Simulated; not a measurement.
# How the atoms sit in ZnBr₂

ZnBr₂ (space group C2/c, No. 15), with a = 24.319 Å, b = 11.837 Å, c = 11.840 Å and β = 119.1°. The picture shows the structure after relaxing cell and atoms with PBEsol.

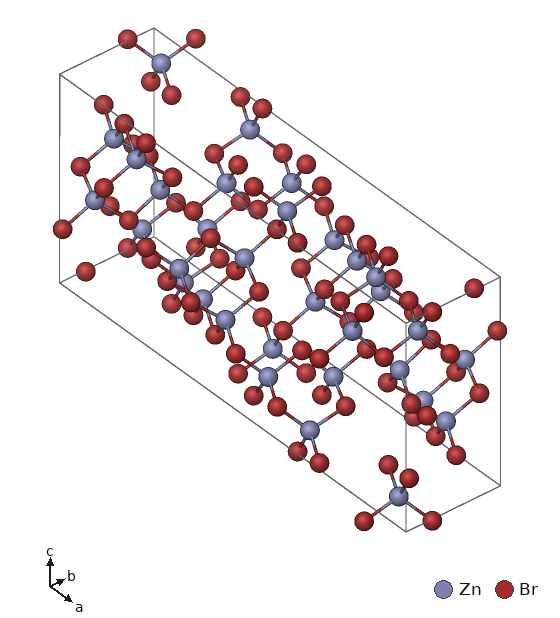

The frame is the conventional cell. Atoms beyond the cell are drawn where they complete the neighbours of those inside.

**By how many Br atoms is Zn surrounded, and in which shape?** Four Br, at the corners of a tetrahedron, 2.40–2.41 Å away.

**And seen from Br: to which atoms is it bound?** To two Zn.

**Which formula do these two numbers give?** Each Zn has 4 bonds to Br and each Br has 2 to Zn, so there are 4/2 = 2 Br for each Zn: ZnBr₂.

The run says nothing on whether this crystal structure is the stable one.

Measured cost: 5.2 min on 4 threads of Arm Neoverse V2, shared host (cell relaxation, PBEsol, ZnBr2, 48 atoms, k-mesh 3×3×3, cutoff 420 eV).
